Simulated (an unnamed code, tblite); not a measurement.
# The cluster Zn₄H₁₄O₄: which spin state is lowest

Is the singlet the ground state of the cluster Zn₄H₁₄O₄? Other spin states are computed and compared level by level.

Method: as each input shows; program: unnamed code, Gaussian basis.

Levels to be run: triplet, at the geometry of the singlet (GFN1-xTB, GFN2-xTB, PBE0-D4/def2-TZVP, PBE-D4/def2-TZVP); the singlet's energies come from earlier runs.

1 further run of the same task is left out (it didn't finish).

## (1) The structure

The geometry is that of the singlet, from an earlier relaxation (r2SCAN-D4/def2-SVP).

22 atoms, charge 0, spin multiplicity 1.

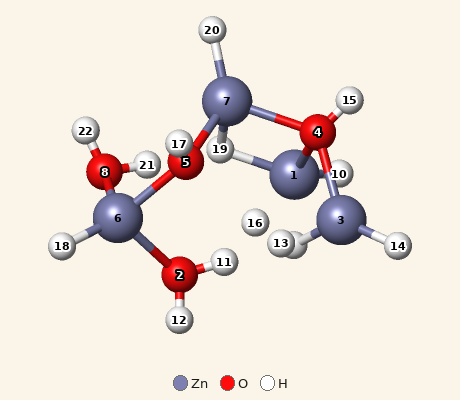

The structure; zinc blue, oxygen red, hydrogen white; atoms are numbered from 1 in the order of the file.

As a file:

```xyz
22
charge 0, multiplicity 1
Zn   -1.33668    0.19392   -1.81636
O    -1.16387   -1.04470    1.47659
Zn    0.49689   -1.79140   -1.82682
O     0.78372    0.15104   -2.13029
O     1.22386    0.45806    0.88751
Zn    0.13884    0.20417    2.49815
Zn    0.70091    1.57909   -0.65289
O    -1.18561    1.75272    1.96782
H    -0.95000   -1.42082   -1.01427
H    -2.34911    0.20281   -2.98609
H    -1.01735   -1.18848    0.50603
H    -1.48655   -1.88223    1.83402
H     1.72535   -2.22175   -0.08157
H     1.11067   -3.01117   -2.53864
H     1.15240    0.43971   -2.97711
H     1.56410   -1.51464    0.18809
H     2.16304    0.56618    1.09110
H     0.49483   -0.06356    3.97530
H    -1.08356    1.24294   -0.52063
H     1.21271    3.02370   -0.91387
H    -1.36782    1.61822    1.00637
H    -0.85940    2.66277    2.02927
```

## (2) Triplet at the fixed geometry, GFN1-xTB

Tight binding, by tblite at 300 K electronic temperature and without a spin-polarisation term:

```python
tblite.interface.Calculator('GFN1-xTB', numbers, positions, charge=0, uhf=2).singlepoint()
```

Energy -796.9072 eV.

## (3) Triplet at the fixed geometry, GFN2-xTB

Tight binding, by tblite at 300 K electronic temperature and without a spin-polarisation term:

```python
tblite.interface.Calculator('GFN2-xTB', numbers, positions, charge=0, uhf=2).singlepoint()
```

Energy -692.0026 eV.

## (4) Triplet at the fixed geometry, PBE0-D4/def2-TZVP

in.yaml

```yaml
crystal:
  periodic: [false, false, false]
  atoms:
    - {symbol: Zn, position_ang: [-1.336678, 0.193920, -1.816364]}
    - {symbol: O, position_ang: [-1.163870, -1.044696, 1.476593]}
    - {symbol: Zn, position_ang: [0.496895, -1.791404, -1.826819]}
    - {symbol: O, position_ang: [0.783723, 0.151035, -2.130293]}
    - {symbol: O, position_ang: [1.223864, 0.458065, 0.887514]}
    - {symbol: Zn, position_ang: [0.138838, 0.204172, 2.498147]}
    - {symbol: Zn, position_ang: [0.700908, 1.579093, -0.652891]}
    - {symbol: O, position_ang: [-1.185608, 1.752721, 1.967819]}
    - {symbol: H, position_ang: [-0.950002, -1.420820, -1.014266]}
    - {symbol: H, position_ang: [-2.349109, 0.202812, -2.986085]}
    - {symbol: H, position_ang: [-1.017351, -1.188481, 0.506031]}
    - {symbol: H, position_ang: [-1.486552, -1.882229, 1.834018]}
    - {symbol: H, position_ang: [1.725351, -2.221751, -0.081574]}
    - {symbol: H, position_ang: [1.110674, -3.011174, -2.538638]}
    - {symbol: H, position_ang: [1.152405, 0.439708, -2.977110]}
    - {symbol: H, position_ang: [1.564100, -1.514636, 0.188089]}
    - {symbol: H, position_ang: [2.163043, 0.566184, 1.091098]}
    - {symbol: H, position_ang: [0.494833, -0.063558, 3.975303]}
    - {symbol: H, position_ang: [-1.083563, 1.242943, -0.520632]}
    - {symbol: H, position_ang: [1.212715, 3.023703, -0.913875]}
    - {symbol: H, position_ang: [-1.367817, 1.618219, 1.006370]}
    - {symbol: H, position_ang: [-0.859399, 2.662773, 2.029265]}
basis:
  gaussian: {orbitals: def2-TZVP}
magnetization: {spin_polarized: true, initial_magnetization: 2}
hamiltonian: {xc: pbe0, dispersion: d4}
scf: {omitted_lower_state_checks: [starts]}
output: {orbitals: {seedname: orbitals}}
```

Command:

```bash
$ dft run in.yaml --threads 2 --pin off --events-out ev --progress --plain --max-ram 32768MiB --backend cuda --devices 0, --max-vram 18GiB
```

The log of the run:

```text
Functional definition: PBE0
  name "PBE0"
  cite "Adamo & Barone, J. Chem. Phys. 110, 6158 (1999) doi:10.1063/1.478522"
  cite "Perdew, Burke & Ernzerhof, Phys. Rev. Lett. 77, 3865 (1996) doi:10.1103/PhysRevLett.77.3865"
  parent pbe
  parameter a = 0.25
  parameter kappa = 0.804
  parameter beta = 0.06672455060314922
  exchange = (1 - a)*pbe_x(kappa = kappa, mu = beta*pi^2/3) + a*exact_x
  correlation = pbe_c(beta = beta)
these checks for a lower state are left out or cut short: starts
3384 factors; their error is unknown
mean field evaluation 1: about -202037.7929 eV, gradient 8.8e1 eV
mean field evaluation 2: about -201967.7714 eV, gradient 1.8e2 eV
mean field evaluation 4: about -202055.3490 eV, gradient 2.3e1 eV
mean field evaluation 8: about -202058.4632 eV, gradient 6.7e-1 eV
mean field evaluation 16: about -202058.4787 eV, gradient 1.2e-1 eV
mean field evaluation 32: about -202058.8187 eV, gradient 3.7e-3 eV
mean field -202058.81867138 eV, -7425.5246257869 hartree, gradient 7.5e-6 eV, S^2 2.011290; 0 other end points of the search recorded, 0 dependent functions left out
reference -202058.81873321 eV, -7425.5246280589 hartree; 84, 82 occupied and 316, 318 virtual orbitals, 3384 factors
Total energy: -202059.43595819 eV, -7425.5473106588 hartree
Checks for a lower state left out: starts
```

Run time: 19 s. Hardware: 1 × H100 (card shared with other runs) with 2 threads of AMD EPYC 7R13, shared host; peak host memory 1.3 GiB.

From the report: HOMO -2.32 eV, LUMO -6.63 eV (over both spins; with the spin held, an empty level of the minority spin lies below the top filled one); ⟨S²⟩ 2.011 (pure: 2.00).

## (5) Triplet at the fixed geometry, PBE-D4/def2-TZVP

start.molden holds the orbitals of an earlier run on this state, given as this run's starting guess.

Edit in.yaml of step 4 so:

```diff
@@ -26,5 +26,5 @@
 basis:
-  gaussian: {orbitals: def2-TZVP}
+  gaussian: {orbitals: def2-TZVP, initial_orbitals: start.molden}
 magnetization: {spin_polarized: true, initial_magnetization: 2}
-hamiltonian: {xc: pbe0, dispersion: d4}
+hamiltonian: {xc: pbe, dispersion: d4}
 scf: {omitted_lower_state_checks: [starts]}
```

Launched as before.

The log of the run:

```text
Functional definition: PBE
  name "PBE"
  cite "Perdew, Burke & Ernzerhof, Phys. Rev. Lett. 77, 3865 (1996) doi:10.1103/PhysRevLett.77.3865"
  parent pbe
  parameter kappa = 0.804
  parameter beta = 0.06672455060314922
  exchange = pbe_x(kappa = kappa, mu = beta*pi^2/3)
  correlation = pbe_c(beta = beta)
these checks for a lower state are left out or cut short: starts
3060 factors; their error is unknown
mean field evaluation 1: about -202056.6395 eV, gradient 1.3e1 eV
mean field evaluation 2: about -202057.1465 eV, gradient 6.5e-1 eV
mean field evaluation 4: about -202057.2070 eV, gradient 5.2e-1 eV
mean field evaluation 8: about -202057.1837 eV, gradient 1.2e-2 eV
mean field -202057.18377143 eV, -7425.4645443219 hartree, gradient 1.2e-5 eV, S^2 2.003466; 0 other end points of the search recorded, 0 dependent functions left out
reference -202057.18385415 eV, -7425.4645473615 hartree; 84, 82 occupied and 316, 318 virtual orbitals, 3060 factors
Total energy: -202057.89115435 eV, -7425.4905401647 hartree
Checks for a lower state left out: starts
```

Wall time 11 s (1 × H100 (card shared with other runs) with 2 threads of AMD EPYC 7R13, shared host); peak host memory 1 GiB.

HOMO -1.85 eV, LUMO -6.75 eV (over both spins; with the spin held, an empty level of the minority spin lies below the top filled one); ⟨S²⟩ 2.003 (pure: 2.00).

## (6) Triplet less singlet, vertical

The singlet's energies are those of its earlier runs, whose logs aren't repeated here.

```
            level  triplet less singlet, vertical (eV)     time
         GFN1-xTB                               +6.158        –
         GFN2-xTB                               +7.022        –
 PBE-D4/def2-TZVP                               +4.891     24 s
PBE0-D4/def2-TZVP                               +5.623     33 s
```

Times add the two runs. Tight binding without a spin term can't rank spin states.

## (7) Summary of results

| quantity | value |
| --- | --- |
| triplet less singlet, vertical, functionals in def2-TZVP | +4.891 (PBE-D4) to +5.623 eV (PBE0-D4) |

All functionals put the triplet above the singlet, over a spread of 0.733 eV. The checks for a lower triplet were left out, so another state of that spin may lie lower. These are electronic energies, without zero-point motion, entropy or surroundings.
